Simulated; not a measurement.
## Energy of TaRu along a strain of the cell

System: TaRu (Cmmm, 2 atoms in the cell).
Method: Kohn-Sham DFT of a periodic cell, PBEsol, all-electron LAPW, scalar-relativistic, no spin polarisation.

The 5 runs differ only in the geometry, by a strain of the cell at fixed fractional positions. Against run 3, the strain is εxy = η. The structure derives from a Materials Project entry.

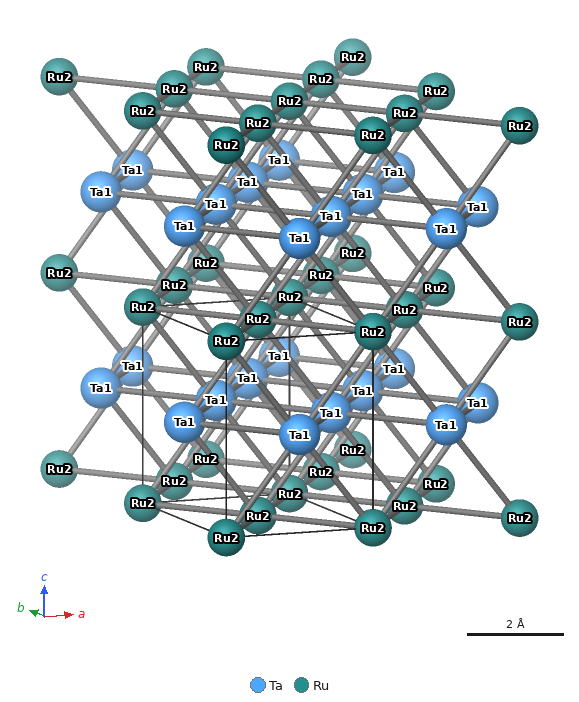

Figure 1. The structure of run 3 (ball-and-stick view of the cell 2 times as large as that of the calculation, set on its symmetry axes, repeated 2 × 2 × 2, seen slightly off an axis; atoms are numbered from 1 in the order of the input).

**Input of run 3**
```yaml
crystal:
  lattice:
    - [1.654122, -2.341613, 0.0]
    - [1.654122, 2.341613, 0.0]
    - [0.0, 0.0, 4.162423]
  atoms:
    - { symbol: Ta, position: [0.5, 0.5, 0.5] }
    - { symbol: Ru, position: [0.0, 0.0, 0.0] }
kpoints:
  mp_grid: { grid: [10, 10, 7] }
scf:
  occupations: { method: fermi_dirac, width: 0.05 }
hamiltonian:
  xc: pbesol
  pseudopotentials: { kind: all_electron, lapw: { basis_error: 0.001 } }
output:
  forces: true
  stress: true
  eigenvalues: true
```

Command:
```bash
dft run input.yaml --threads 1 --pin off --max-ram 3072MiB --backend cpu --events-out ev --progress --plain --runs-dir out
```

Run 2 differs from it as follows:
```diff
-    - [1.654122, -2.341613, 0.0]
-    - [1.654122, 2.341613, 0.0]
+    - [1.67753813, -2.35815422, 0.0]
+    - [1.63070587, 2.32507178, 0.0]
```

**Results, with one run withheld**

| run | strain parameter η (%) | free energy per atom, from the lowest run given (meV) | pressure (GPa) |
| --- | --- | --- | --- |
| 1 | −2.0000 | 7.13 | −8.41 |
| 2 | −1.0000 | ? | ? |
| 3 | 0.0000 | 0.00 | −8.70 |
| 4 | 1.0000 | 1.76 | −8.62 |
| 5 | 2.0000 | 7.13 | −8.41 |

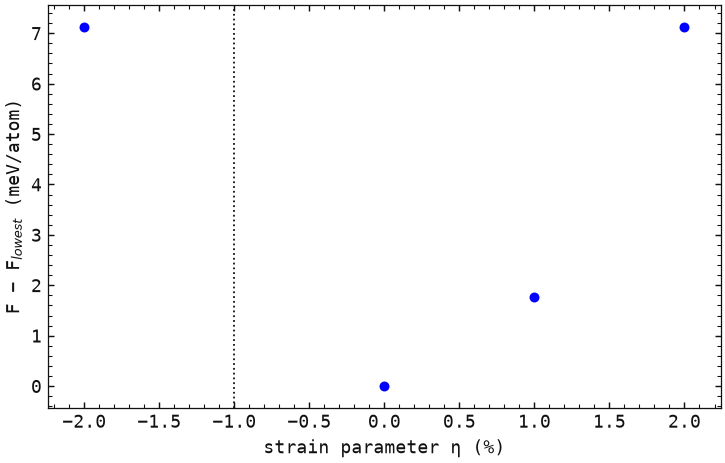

Figure 2. Free energy per atom of the runs given; the dotted line marks run 2.

Estimate the energy of run 2 from the others.

A quadratic polynomial in the coordinate, fitted to the 4 runs given, misses them by at most 0.01 meV per atom. With x = η − 0.2500, it reads F = 0.10131 + 0.89064 x + 1.7845 x² (meV per atom). At run 2 it gives 1.78 meV per atom, and the run itself gives 1.76. The fit has its minimum at η = 0.0005 %.

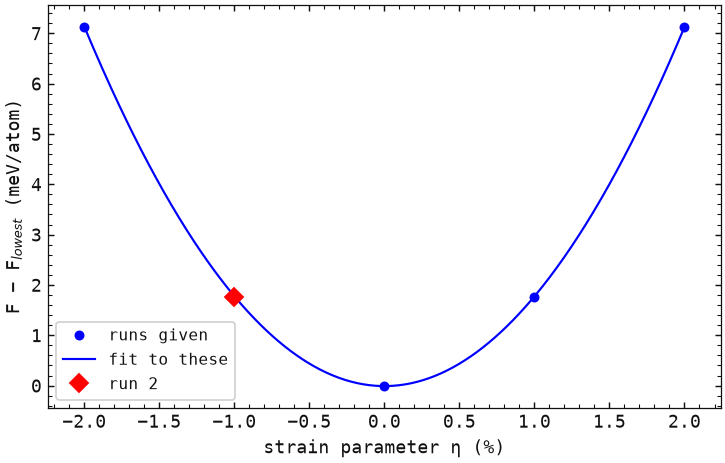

Figure 3. The fit and the withheld run.

**Output, shortened to warnings, some set-up lines, iterations and results (run 2)**
```
Basis set: ecut = 295.96637686045705 eV, 359 PW (Γ), exchange–correlation at level 2
Symmetry: 4 space group operations
k-points: 208 of 700
Initial density: superposition of atomic densities (chi_scale 0.1, normalization cell, long waves kept (reshape's long-wave potential 0.00 eV rms))
[...]
SCF iter   1: F=—  HF=-547677.873629 eV  |F-HF|=—  |Δ(HF+E_count)|=         —  Δρ=7.75e-2  dr2=3.48e0  ethr=4.64e-3  ⟨swp⟩=2.0  Hψ=55706  notcnv=0
SCF iter   2: F=—  HF=-547678.351277 eV  |F-HF|=—  |Δ(HF+E_count)|=   4.78e-1  Δρ=9.33e-2  dr2=7.32e0  ethr=4.64e-3  ⟨swp⟩=2.1  Hψ=26505  notcnv=0
SCF iter   3: F=—  HF=-547676.711748 eV  |F-HF|=—  |Δ(HF+E_count)|=    1.64e0  Δρ=2.88e-2  dr2=5.26e-1  ethr=4.64e-3  ⟨swp⟩=2.0  Hψ=25792  notcnv=0
SCF iter   4: F=—  HF=-547676.597180 eV  |F-HF|=—  |Δ(HF+E_count)|=   1.15e-1  Δρ=7.78e-3  dr2=2.45e-2  ethr=3.27e-5  ⟨swp⟩=2.0  Hψ=47844  notcnv=0
SCF iter   5: F=—  HF=-547676.583125 eV  |F-HF|=—  |Δ(HF+E_count)|=         —  Δρ=6.20e-3  dr2=1.75e-2  ethr=3.27e-5  ⟨swp⟩=2.0  Hψ=27657  notcnv=0
SCF iter   6: F=—  HF=-547676.587408 eV  |F-HF|=—  |Δ(HF+E_count)|=   4.28e-3  Δρ=4.15e-3  dr2=6.72e-3  ethr=2.33e-5  ⟨swp⟩=2.0  Hψ=27338  notcnv=0
SCF iter   7: F=—  HF=-547676.582930 eV  |F-HF|=—  |Δ(HF+E_count)|=   4.48e-3  Δρ=2.08e-3  dr2=2.21e-3  ethr=8.96e-6  ⟨swp⟩=2.0  Hψ=27152  notcnv=0
SCF iter   8: F=—  HF=-547676.582292 eV  |F-HF|=—  |Δ(HF+E_count)|=   6.39e-4  Δρ=5.48e-4  dr2=1.16e-4  ethr=2.95e-6  ⟨swp⟩=2.0  Hψ=27645  notcnv=0
SCF iter   9: F=—  HF=-547676.582267 eV  |F-HF|=—  |Δ(HF+E_count)|=   2.47e-5  Δρ=1.60e-4  dr2=1.23e-5  ethr=1.55e-7  ⟨swp⟩=2.0  Hψ=27660  notcnv=0
SCF iter  10: F=—  HF=-547676.582271 eV  |F-HF|=—  |Δ(HF+E_count)|=   4.07e-6  Δρ=1.99e-4  dr2=3.63e-5  ethr=1.65e-8  ⟨swp⟩=2.0  Hψ=27659  notcnv=0
SCF iter  11: F=—  HF=-547676.582265 eV  |F-HF|=—  |Δ(HF+E_count)|=   5.82e-6  Δρ=2.95e-5  dr2=7.86e-7  ethr=1.65e-8  ⟨swp⟩=2.0  Hψ=27659  notcnv=0
SCF iter  12: F=—  HF=-547676.582265 eV  |F-HF|=—  |Δ(HF+E_count)|=   8.23e-8  Δρ=1.34e-5  dr2=1.39e-7  ethr=1.05e-9  ⟨swp⟩=2.0  Hψ=27659  notcnv=0
SCF iter  13: F=-547676.582265 eV  HF=-547676.582265 eV  |F-HF|=3.11e-8  |Δ(HF+E_count)|=   1.57e-8  Δρ=4.81e-6  dr2=1.86e-8  ethr=1.85e-10  ⟨swp⟩=2.0  Hψ=27659  notcnv=0
SCF 1 converged in 13 iterations: F = -547676.582265 eV  dr2 = 1.86e-8
SCF converged after 13 iterations
Free energy (F): -547676.582265 eV
Harris-Foulkes:  -547676.582265 eV  (|F-HF|=3.11e-8)
Internal energy: -547676.562748 eV  (E = F + TS)
E sigma→0 (E₀):  -547676.572507 eV
Entropy (-TS):   -0.019517 eV (-9.758 meV/atom)
Fermi energy:    24.781292 eV
--- Per-component energies (eV) ---
  E_band       = -9084.408245
  E_kinetic    = 601885.309678
  E_xc         = -12074.428918
  E_electrostatic = -1137487.443508  (all electrons and nuclei)
  E_smearing   = -0.019517  (= −TS)
  E_closure    = 0.000000  (closes the sum)
  E_atoms      = -547655.755643  (free atoms, spherical and without spin; not in F)
  Σ components = -547676.582265   (vs F -547676.582265, Δ=0.00e0)
  Basis errors (estimates in eV, not in F): energy 2.9e-4 per atom: plane waves 2.5e-4 (1.3e-4 summed), levels above the bands 1.3e-90, relativity 3.6e-8, radial functions 4.1e-5, core shells 1.0e-7; eigenvalues (radial functions only) 1.6e-6; not estimated: angular momenta, meshes, grids; target …
--- Forces (eV/Å), atoms counted from 1 ---
  atom   1  Ta     0.00000000     0.00000000     0.00000000
  atom   2  Ru    -0.00000000     0.00000000     0.00000000
  max |Σ_I F_I| component: 4.07e-31 eV/Å
--- Stress (GPa, compression-positive) ---
       -7.642314       1.846264       0.000000
        1.846264     -10.007396       0.000000
        0.000000       0.000000      -8.221860
  P = ⅓ Tr σ = -8.6239 GPa (-86.239 kbar)
```

Notes: Spin–orbit coupling is left out, which matters for Ta.

Time and hardware: 5 timed runs behind this (PBEsol single point; inputs of 2 atoms) needed 77 s to 2.2 min of wall time each (median 2.1 min), on one thread of Arm Neoverse V1. The hosts were shared, so the times are rough. The program was a development build.
